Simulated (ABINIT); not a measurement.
Related calculations, starting from Mg2Si (Fm-3m).

```cif
data_structure
_symmetry_space_group_name_H-M 'P 1'
_symmetry_Int_Tables_number 1
_cell_length_a 4.4901
_cell_length_b 4.4901
_cell_length_c 4.4901
_cell_angle_alpha 60.000
_cell_angle_beta 60.000
_cell_angle_gamma 60.000
_cell_volume 64.01
loop_
_atom_site_label
_atom_site_type_symbol
_atom_site_fract_x
_atom_site_fract_y
_atom_site_fract_z
_atom_site_occupancy
Mg1 Mg 0.25000 0.25000 0.25000 1
Mg2 Mg 0.75000 0.75000 0.75000 1
Si3 Si 0.00000 0.00000 0.00000 1
```

The cell and positions come from the Crystallography Open Database and are kept as given unless a step says otherwise.

One G0W0 run on PBE (4×4×4 mesh, 232 bands, screening to 179.6 eV, Godby-Needs plasmon pole) corrected all points of the mesh. The rows give the highest filled level at some of them and its correction, each set counted from its own valence top. Program: ABINIT 10.8.3.

```
               k point  PBE level (eV)  correction (eV)
(-0.250, 0.500, 0.250)          -2.659            0.047
 (0.500, 0.500, 0.000)          -1.947            0.015
 (0.250, 0.250, 0.000)          -1.256            0.033
(-0.250, 0.250, 0.000)         -0.8066            0.036
 (0.500, 0.000, 0.000)         -0.7032            0.020
 (0.250, 0.000, 0.000)         -0.4323            0.026
                     Γ               0            0.000
```

Q: Fit the values against the PBE level by a straight line and predict the withheld point, (0.500, 0.250, 0.000) (PBE level = -1.466). How good is the prediction?

Least squares: the means are x = -1.115 and y = 0.025 eV; Σ(x − x̄)(y − ȳ) = -0.05343 and Σ(x − x̄)² = 5.072, so the slope is -0.01053.

correction: 0.014 −0.01053 x eV, with an r.m.s. residual of 0.011 eV. It predicts 0.029 eV; the run gave 0.028 eV, a miss of −0.001 eV, 2 % of the range of the series. The miss is well under the scatter of the fit, which is partly luck.

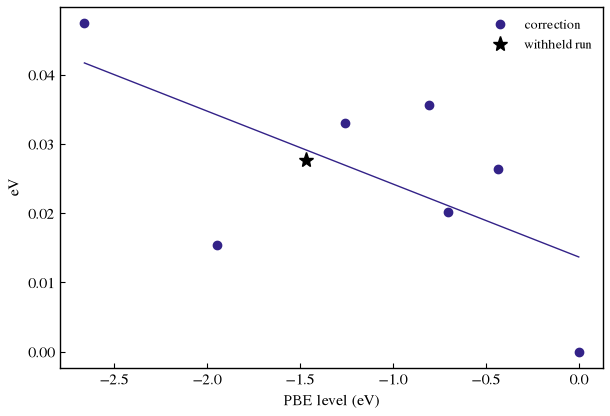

The fit and the withheld run.

A rigid shift has slope zero. Here the highest filled band is squeezed by 1.1 %, and over these points the correction spans 0.05 eV.

Limits: not at the basis limit; mesh may overstate the screening; coarse k mesh.

Measured cost of this study's runs, whether or not they are used above (ABINIT, PBE, Mg2Si, 3 atoms, cutoff 38 Ha), all on 8 MPI ranks of Arm Neoverse V1, shared host:

| run | k-mesh | bands | screening cutoff | frequencies | wall time |
| --- | --- | --- | --- | --- | --- |
| SCF | 6×6×6 | – | – | – | 7.5 s |
| states at fixed density | 4×4×4 | 240 | – | – | 89 s |
| screening | 4×4×4 | 232 | 6.6 Ha | plasmon pole | 75 s |
| G0W0 self-energy | 4×4×4 | 232 | 6.6 Ha | plasmon pole | 3.6 min |

Each time is that of one step. Some steps read the files of earlier runs, which need not all be listed here.

[Paths, hosts, dates, memory and timing lines, banners, echoed tables and standing remarks are left out of the program output.]

[Logs are printed without paths, hosts, clocks, repeated set-up lines and the standing remarks that a program may print on its own settings, such as how far it seeks lower states.]

[Runs of the session that timed out or met a known fault of the program may be left out.]

[Hosts, paths, dates, database ids (printed as entryN), source tags and the programs' standing remarks are cut or masked in the printed files.]

[G0W0 gaps are taken among the corrected bands and points alone; a level outside them can change the order at an edge.]

[Where the unnamed code stands beside ABINIT at settings called matched, ABINIT's density can come from a denser mesh and the files from another edition; pairs whose starting gaps differed by over 0.03 eV were left out, so agreement reads better than it is.]
